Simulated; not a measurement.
## Single-point calculation, with input and output: Mg12SO12 (part 1 of 2)

System: Mg12SO12 (slab, 25 atoms in the cell).
Method: DFT, PBE, plane waves, PAW, PAW set soft_1, spin-polarised.

The structure derives from an entry of the Crystallography Open Database. Figures and captions count atoms from 1; the log counts them from 0 in places.

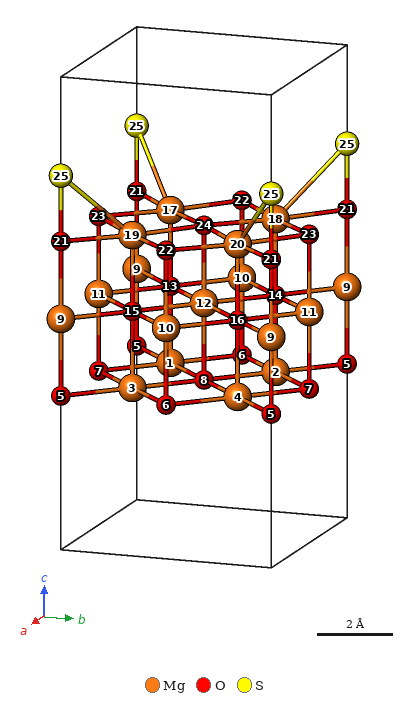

Figure 1. The structure as given in the input (ball-and-stick view of the cell of the calculation, with the vacuum cut short, seen slightly off an axis; atoms are numbered from 1 in the order of the input).

**The input**
```yaml
crystal:
  lattice:
    - [6.0171792582, 0.0, 0.0]
    - [0.0, 6.0171792582, 0.0]
    - [0.0, 0.0, 19.7799623436]
  atoms:
    - { symbol: Mg, position: [0.25, 0.25, 0.2022248541] }
    - { symbol: Mg, position: [0.25, 0.75, 0.2022248541] }
    - { symbol: Mg, position: [0.75, 0.25, 0.2022248541] }
    - { symbol: Mg, position: [0.75, 0.75, 0.2022248541] }
    - { symbol: O, position: [0.0, 0.0, 0.2022248541] }
    - { symbol: O, position: [0.0, 0.5, 0.2022248541] }
    - { symbol: O, position: [0.5, 0.0, 0.2022248541] }
    - { symbol: O, position: [0.5, 0.5, 0.2022248541] }
    - { symbol: Mg, position: [0.0, 0.0, 0.3100331119] }
    - { symbol: Mg, position: [0.0, 0.5, 0.3100331119] }
    - { symbol: Mg, position: [0.5, 0.0, 0.3100331119] }
    - { symbol: Mg, position: [0.5, 0.5, 0.3100331119] }
    - { symbol: O, position: [0.25, 0.25, 0.309540924] }
    - { symbol: O, position: [0.25, 0.75, 0.309540924] }
    - { symbol: O, position: [0.75, 0.25, 0.309540924] }
    - { symbol: O, position: [0.75, 0.75, 0.309540924] }
    - { symbol: Mg, position: [0.25, 0.25, 0.4161289122] }
    - { symbol: Mg, position: [0.25, 0.75, 0.4161289122] }
    - { symbol: Mg, position: [0.75, 0.25, 0.4161289122] }
    - { symbol: Mg, position: [0.75, 0.75, 0.4161289122] }
    - { symbol: O, position: [0.0, 0.0, 0.4186035443] }
    - { symbol: O, position: [0.0, 0.5, 0.4186035443] }
    - { symbol: O, position: [0.5, 0.0, 0.4186035443] }
    - { symbol: O, position: [0.5, 0.5, 0.4186035443] }
    - { symbol: S, position: [0.0, 0.0, 0.5105927368], spin: 2.0 }
kpoints:
  mp_grid: { grid: [4, 4, 1] }
hamiltonian:
  xc: pbe
  pseudopotentials: { kind: paw, paw: { folder: soft_1 } }
scf:
  occupations: { method: gaussian, width: 0.05 }
output:
  forces: true
  eigenvalues: true
magnetization:
  spin_polarized: true
efield:
  axis: 3
  dipole_correction: true
  ramp_width: 0.04
```

Run on 8 threads of Arm Neoverse N1, 98 GiB of memory available, shared host.

Launched with:
```bash
dft run input.yaml --threads 8 --pin off --max-ram 22528MiB --backend cpu --events-out ev --progress --plain --runs-dir out
```

**Output**
```
Engine: dft, aarch64-unknown-linux-gnu
Pseudopotentials: kind: paw
Pseudopotential: Mg, paw, valence charge 10, recommended cutoff 420 eV (normal), [file]
Pseudopotential: O, paw, valence charge 6, recommended cutoff 420 eV (normal), [file]
Pseudopotential: S, paw, valence charge 6, recommended cutoff 420 eV (normal), [file]
Functional definition: PBE
  parameter kappa = 0.804
  parameter beta = 0.06672455060314922
  exchange = pbe_x(kappa = kappa, mu = beta*pi^2/3)
  correlation = pbe_c(beta = beta)
Crystal: 25 atoms, lattice volume = 716.162 Å³
Basis set: ecut = 420 eV, 13951 PW (Γ), exchange–correlation on 90×90×270 points (8 copies of the dense FFT grid, shifted against one another)
Bands: 125, of which v1, the nominal top of the filled ones, is band 99 counted from 1 (98 counted from 0)
Symmetry: 8 space group operations
k-points: 6 of 16
Non-local potential: Mg, projectors of the file, l = 0: 3, l = 1: 2, l = 2: 1
Non-local potential: O, projectors of the file, l = 0: 2, l = 1: 2, l = 2: 1
Non-local potential: S, projectors of the file, l = 0: 2, l = 1: 2, l = 2: 1
PAW form: soft (Blöchl's): semilocal exchange-correlation on the pseudo side does not see the compensation charge
PAW one-centre angular grid: Mg, 110 points (default); XC on 64 Gauss nodes
PAW one-centre angular grid: O, 110 points (default); XC on 64 Gauss nodes
PAW one-centre angular grid: S, 110 points (default); XC on 64 Gauss nodes
Initial density: superposition of atomic densities (neutral atoms: chi_scale 0, normalization atom)
Starting moments: Σ|m| = 2 μB on 1 of 25 sites
Initial wavefunctions: pseudopotential atomic-orbital guess
Functional: x = pbe(κ = 0.804, μ = 0.2195149727645171), c = pbe(β = 0.06672455060314922)
SCF iter   1: F=—  HF=-30848.144803 eV  |F-HF|=—  |Δ(HF+E_count)|=         —  Δρ=5.00e-2 (↑4.97e-2 ↓5.00e-2)  dr2=7.78e1  dr2_m=6.61e-1  M=0.000 μB ∫|m|=0.360 μB  β_m=0.30  ethr=3.10e-3  p=0.000 e·Å  D=9.85e-6 V/Å  ΔV_dip=-0.00 eV  dr2_dipole=5.63e-2  V_vac-E_F(+/−)=6.71/6.71 eV  ⟨swp⟩=9.8  Hψ=7407  notcnv=0  defer=105
efield: sawtooth ramp at fractional position 0.8364 (placed from the atoms, in the widest stretch of the axis that holds none; the zero of the levels goes with the place), width 0.0400; the density the first Hamiltonian is built on has a dipole p = 0.000 e·Å; the dipole correction subtracts the counter field D = 9.85e-6 V/Å, which shifts the + side's vacuum level by -0.00 eV against the − side's; the planar-averaged density in the ramp window peaks in size at 1.1e-5 e/Å³
preconditioner: auto → Resta (q_TF=auto, 2.202 Å⁻¹)  ε∞=2.0  [insulator: Δε(μ)=0.848 eV  Ē_g=12.422 eV  σ=0.050 eV  W_gap=1.00  n_scr=128 (ndim 8)  ℏωp=12.3 eV  f_vac=0.563  D(μ)=0.00/eV (n_scr^D=0)  ε∞_Penn≈2.0  vacuum switching on, ρ_ref=1.1e-2 e/Å³]
spin=Collinear: Resta preconditioning applied to the charge; magnetization (m = ρ↑ − ρ↓) channel mixes plain (no charge-response kernel on spin).
SCF iter   2: F=—  HF=-30828.680457 eV  |F-HF|=—  |Δ(HF+E_count)|=    1.95e1  Δρ=1.81e-2 (↑1.72e-2 ↓1.81e-2)  dr2=1.11e1  dr2_m=3.48e-1  M=0.000 μB ∫|m|=0.274 μB  β_m=0.30  ethr=3.10e-3  p=-0.134 e·Å  D=-3.38e-2 V/Å  ΔV_dip=0.67 eV  dr2_dipole=8.11e-2  V_vac-E_F(+/−)=5.89/5.22 eV  ⟨swp⟩=3.2  Hψ=2797  notcnv=0  defer=242  κ⁻¹=1.0e0(r=1)
SCF iter   3: F=—  HF=-30826.396969 eV  |F-HF|=—  |Δ(HF+E_count)|=    2.28e0  Δρ=1.25e-2 (↑1.20e-2 ↓1.25e-2)  dr2=2.07e0  dr2_m=1.83e-1  M=0.000 μB ∫|m|=0.215 μB  β_m=0.30  ethr=3.10e-3  p=-0.349 e·Å  D=-8.81e-2 V/Å  ΔV_dip=1.74 eV  dr2_dipole=1.38e-2  V_vac-E_F(+/−)=5.44/3.69 eV  ⟨swp⟩=2.6  Hψ=2348  notcnv=0  defer=246  κ⁻¹=1.6e-2(r=2)
SCF iter   4: F=—  HF=-30826.186073 eV  |F-HF|=—  |Δ(HF+E_count)|=   2.11e-1  Δρ=5.06e-3 (↑5.06e-3 ↓4.83e-3)  dr2=2.97e-1  dr2_m=9.63e-2  M=0.000 μB ∫|m|=0.171 μB  β_m=0.30  ethr=1.05e-3  p=-0.506 e·Å  D=-1.28e-1 V/Å  ΔV_dip=2.53 eV  dr2_dipole=3.07e-4  V_vac-E_F(+/−)=5.25/2.72 eV  ⟨swp⟩=4.2  Hψ=2393  notcnv=0  defer=240  κ⁻¹=1.6e-3(r=3)
SCF iter   5: F=—  HF=-30826.255704 eV  |F-HF|=—  |Δ(HF+E_count)|=   6.96e-2  Δρ=3.13e-3 (↑3.13e-3 ↓2.90e-3)  dr2=3.82e-2  dr2_m=5.16e-2  M=0.000 μB ∫|m|=0.132 μB  β_m=0.30  ethr=1.50e-4  p=-0.544 e·Å  D=-1.38e-1 V/Å  ΔV_dip=2.72 eV  dr2_dipole=9.57e-4  V_vac-E_F(+/−)=5.07/2.35 eV  ⟨swp⟩=3.4  Hψ=1958  notcnv=0  defer=240  κ⁻¹=3.5e-4(r=4)
SCF iter   6: F=—  HF=-30826.279005 eV  |F-HF|=—  |Δ(HF+E_count)|=   2.33e-2  Δρ=2.18e-3 (↑2.18e-3 ↓2.11e-3)  dr2=5.12e-3  dr2_m=2.81e-2  M=0.000 μB ∫|m|=0.102 μB  β_m=0.30  ethr=1.93e-5  p=-0.521 e·Å  D=-1.32e-1 V/Å  ΔV_dip=2.60 eV  dr2_dipole=4.74e-6  V_vac-E_F(+/−)=5.09/2.49 eV  ⟨swp⟩=2.0  Hψ=2203  notcnv=0  defer=240  κ⁻¹=1.2e-4(r=5)
SCF iter   7: F=—  HF=-30826.296930 eV  |F-HF|=—  |Δ(HF+E_count)|=   1.79e-2  Δρ=1.56e-3 (↑1.56e-3 ↓1.55e-3)  dr2=7.20e-4  dr2_m=1.55e-2  M=0.000 μB ∫|m|=0.080 μB  β_m=0.30  ethr=2.58e-6  p=-0.517 e·Å  D=-1.31e-1 V/Å  ΔV_dip=2.59 eV  dr2_dipole=1.78e-5  V_vac-E_F(+/−)=5.11/2.52 eV  ⟨swp⟩=2.4  Hψ=1983  notcnv=0  defer=240
Mixer restart at iter 7: flushing history
spin-set hold released at iteration 7 (site moments contracting): the magnetisation degrees of freedom join the quasi-Newton model from the next iteration; the mixer history was flushed
SCF iter   8: F=—  HF=-30826.305235 eV  |F-HF|=—  |Δ(HF+E_count)|=   8.30e-3  Δρ=1.17e-3 (↑1.17e-3 ↓1.16e-3)  dr2=3.87e-4  dr2_m=8.63e-3  M=0.000 μB ∫|m|=0.063 μB  β_m=0.65  ethr=3.64e-7  p=-0.519 e·Å  D=-1.31e-1 V/Å  ΔV_dip=2.60 eV  dr2_dipole=5.61e-6  V_vac-E_F(+/−)=5.12/2.52 eV  ⟨swp⟩=3.0  Hψ=2337  notcnv=0  defer=240
density mixer auto → msr1: gapped (density of states about μ 0.05 of a free-electron gas's, 128 screened modes)
SCF iter   9: F=—  HF=-30826.315803 eV  |F-HF|=—  |Δ(HF+E_count)|=   1.06e-2  Δρ=1.42e-4 (↑1.42e-4 ↓1.11e-4)  dr2=1.90e-5  dr2_m=1.03e-4  M=0.000 μB ∫|m|=0.009 μB  β_m=0.82  ethr=1.95e-7  p=-0.522 e·Å  D=-1.32e-1 V/Å  ΔV_dip=2.61 eV  dr2_dipole=3.01e-7  V_vac-E_F(+/−)=5.15/2.54 eV  ⟨swp⟩=4.0  Hψ=2970  notcnv=0  defer=240
SCF iter  10: F=—  HF=-30826.315865 eV  |F-HF|=—  |Δ(HF+E_count)|=   6.22e-5  Δρ=8.74e-5 (↑4.15e-5 ↓8.74e-5)  dr2=9.48e-5  dr2_m=6.57e-6  M=0.000 μB ∫|m|=0.002 μB  β_m=0.71  ethr=9.62e-9  p=-0.524 e·Å  D=-1.32e-1 V/Å  ΔV_dip=2.62 eV  dr2_dipole=4.48e-8  V_vac-E_F(+/−)=5.15/2.53 eV  ⟨swp⟩=3.5  Hψ=2743  notcnv=0  defer=240
SCF iter  11: F=—  HF=-30826.315851 eV  |F-HF|=—  |Δ(HF+E_count)|=   1.41e-5  Δρ=3.28e-5 (↑3.28e-5 ↓1.15e-5)  dr2=1.08e-5  dr2_m=1.52e-6  M=0.000 μB ∫|m|=0.001 μB  β_m=0.62  ethr=9.62e-9  p=-0.524 e·Å  D=-1.32e-1 V/Å  ΔV_dip=2.62 eV  dr2_dipole=4.88e-7  V_vac-E_F(+/−)=5.15/2.53 eV  ⟨swp⟩=3.0  Hψ=2419  notcnv=0  defer=240
SCF iter  12: F=—  HF=-30826.315850 eV  |F-HF|=—  |Δ(HF+E_count)|=   1.12e-6  Δρ=6.64e-6 (↑6.64e-6 ↓5.79e-6)  dr2=2.89e-7  dr2_m=1.79e-7  M=0.000 μB ∫|m|=0.000 μB  β_m=0.61  ethr=5.46e-9  p=-0.523 e·Å  D=-1.32e-1 V/Å  ΔV_dip=2.61 eV  dr2_dipole=2.15e-8  V_vac-E_F(+/−)=5.15/2.53 eV  ⟨swp⟩=2.5  Hψ=1879  notcnv=0  defer=240
iter 13 did not close the SCF: its close was put off for a magnetic moment that had not settled (scf_convergence_deferred on its scf_iter line)
SCF iter  13: F=-30826.315850 eV  HF=-30826.315850 eV  |F-HF|=8.38e-9  |Δ(HF+E_count)|=   1.02e-7  Δρ=3.05e-6 (↑3.05e-6 ↓2.07e-6)  dr2=5.46e-8  dr2_m=3.04e-8  M=0.000 μB ∫|m|=0.000 μB  β_m=0.62  ethr=5.05e-11  p=-0.523 e·Å  D=-1.32e-1 V/Å  ΔV_dip=2.61 eV  dr2_dipole=4.29e-10  V_vac-E_F(+/−)=5.15/2.53 eV  ⟨swp⟩=25.2  Hψ=10977  notcnv=0
iter 14 did not close the SCF: its close was put off for a magnetic moment that had not settled (scf_convergence_deferred on its scf_iter line)
SCF iter  14: F=-30826.315850 eV  HF=-30826.315850 eV  |F-HF|=9.37e-9  |Δ(HF+E_count)|=   4.16e-8  Δρ=1.32e-6 (↑1.06e-6 ↓1.32e-6)  dr2=7.66e-9  dr2_m=7.20e-9  M=0.000 μB ∫|m|=0.000 μB  β_m=0.68  ethr=2.76e-11  p=-0.523 e·Å  D=-1.32e-1 V/Å  ΔV_dip=2.61 eV  dr2_dipole=1.19e-10  V_vac-E_F(+/−)=5.15/2.53 eV  ⟨swp⟩=3.2  Hψ=4696  notcnv=0
iter 15 did not close the SCF: its close was put off for a magnetic moment that had not settled (scf_convergence_deferred on its scf_iter line)
SCF iter  15: F=-30826.315850 eV  HF=-30826.315850 eV  |F-HF|=1.35e-10  |Δ(HF+E_count)|=   1.73e-8  Δρ=3.49e-7 (↑3.49e-7 ↓3.21e-7)  dr2=1.00e-9  dr2_m=4.32e-10  M=0.000 μB ∫|m|=0.000 μB  β_m=0.64  ethr=3.87e-12  p=-0.523 e·Å  D=-1.32e-1 V/Å  ΔV_dip=2.61 eV  dr2_dipole=3.90e-13  V_vac-E_F(+/−)=5.15/2.53 eV  ⟨swp⟩=2.1  Hψ=4577  notcnv=0
SCF iter  16: F=-30826.315850 eV  HF=-30826.315850 eV  |F-HF|=1.46e-10  |Δ(HF+E_count)|=  6.69e-10  Δρ=1.23e-7 (↑1.23e-7 ↓1.21e-7)  dr2=2.02e-10  dr2_m=3.88e-11  M=0.000 μB ∫|m|=0.000 μB  ethr=1.00e-12  p=-0.523 e·Å  D=-1.32e-1 V/Å  ΔV_dip=2.61 eV  dr2_dipole=9.29e-13  V_vac-E_F(+/−)=5.15/2.53 eV  ⟨swp⟩=2.0  Hψ=4091  notcnv=0
SCF 1 converged in 16 iterations: F = -30826.315850 eV  dr2 = 2.02e-10
  greatest PAW one-centre occupation: 1.000 electrons in one spin orbital (limit 2), on the Mg atom at site 10 (counted from 0), in its partial waves of l = 0
```

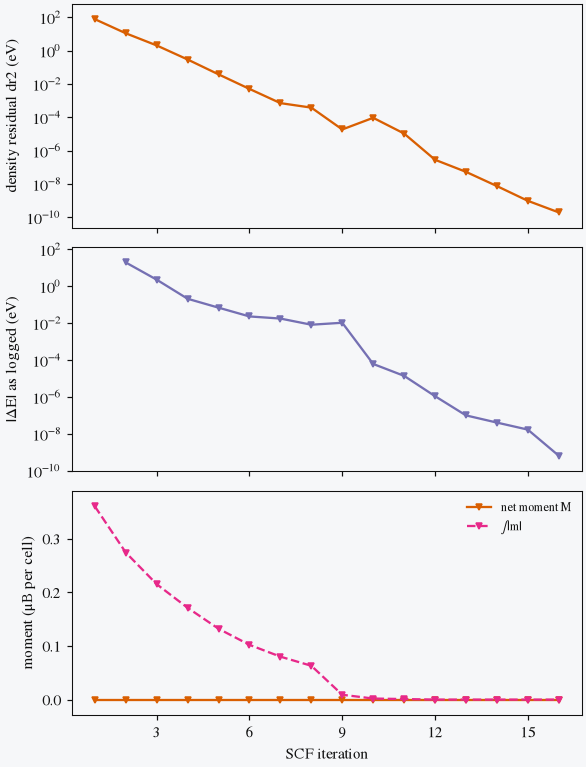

Figure 2. Convergence of the self-consistent field: density residual dr2, size of the energy change and magnetic moment against the SCF iteration. The residual comes down, with one marked jump up, by a factor of about 5, at step 10. The net moment stays at 0.0 μB per cell, and ∫|m| falls to zero.

```
WARN: the starting moments were not kept: the SCF closed with an absolute magnetisation of 5.0e-6 μB, where they sum to 2 μB in size (1 site). That is at most 0.1 of that sum. Measured as dr2_m measures the in/out step, that magnetisation stands 4.1e-12 eV from none, at or under the dr2_threshold of 1.0e-7 eV: it is no larger than a step whose dr2_m would equal this threshold. The system may hold no moment; this SCF shows only that its start led to no more than that. To try another start: raise the starting moments (crystal.atoms[].spin, magnetization.per_species, magnetization.initial_magnetization, or on a non-collinear deck that types none of these the spinor_matrix: blocks that start its atoms; where the total moment is fixed, keep their sum and leave initial_magnetization as it is; typed ones take the place of any that the run laid by itself, positive ones on a crystal's lanthanoids without a Hubbard term where scf.initial_density.shell_occupations: [] is typed) or, if the notice of its spin-set hold's release reads "site moments contracting" or "site moments show no strong build", lengthen the hold (scf.mixing.spin_hold: { on: { confirm: 4 } }). Each may lead to a state that holds a moment. A second SCF, from the converged charge density, with the starting moments and any scf.initial_density.shell_occupations laid on it anew, would have followed, and was not run: the deck does not ask for one (magnetization.retry_lost_moments is false, the default). To let it run, set magnetization.retry_lost_moments: true and run the deck again, where that key's refused combinations let it; where memory then withholds it, that run's warning says so.
SCF converged after 16 iterations
Magnetization: 0.0000 μB (99.0000 up, 99.0000 down)
Absolute magnetization: 0.0000 μB (∫|ρ↑−ρ↓|, with the PAW one-centre terms)
Spin contamination: 0.0000 ħ² per cell (⟨S²⟩ above its minimum at these occupations)
```
